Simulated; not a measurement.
# Phonon dispersion of BaPbO₃

BaPbO₃ (space group Pm3̄m, No. 221); a = 4.281 Å. Frequencies computed with PBEsol by density-functional perturbation theory on 4 × 4 × 4 wavevectors, at the computed lattice constants.

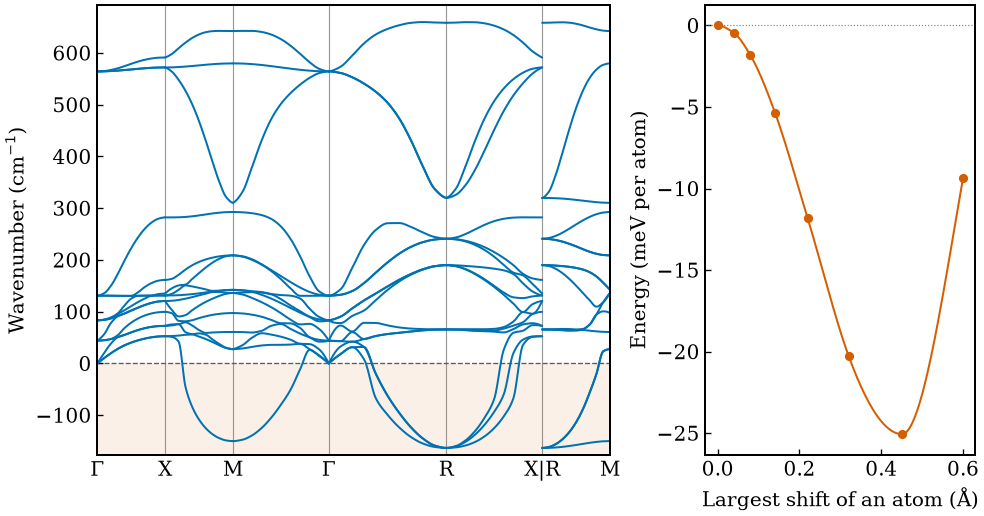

What lies below zero in the plot are imaginary frequencies. Three branches dip below zero; the softest mode has 163i cm⁻¹, at R. A static lattice of this kind isn't a minimum of the energy with PBEsol: displacing the atoms along the softest mode lowers it. In it O has 100 % of the kinetic energy. The right-hand panel shows the energy as the atoms are moved along this pattern in the fixed cell: it falls to −25.1 meV per atom at a shift of about 0.45 Å and then rises again, one side of a double well. Interpolated over the whole Brillouin zone, roughly 11 % of the modes are imaginary. Whether the structure survives at higher temperature isn't settled by this: that takes anharmonic calculations.

Whether BaPbO₃ takes this structure at room conditions isn't tested here.

Cost of the run (DFPT phonons, PBEsol, BaPbO3, 5 atoms, k-mesh 8×8×8, cutoff 420 eV, q-mesh 4×4×4): 11 min of wall time on 4 threads of Arm Neoverse V2, shared host.
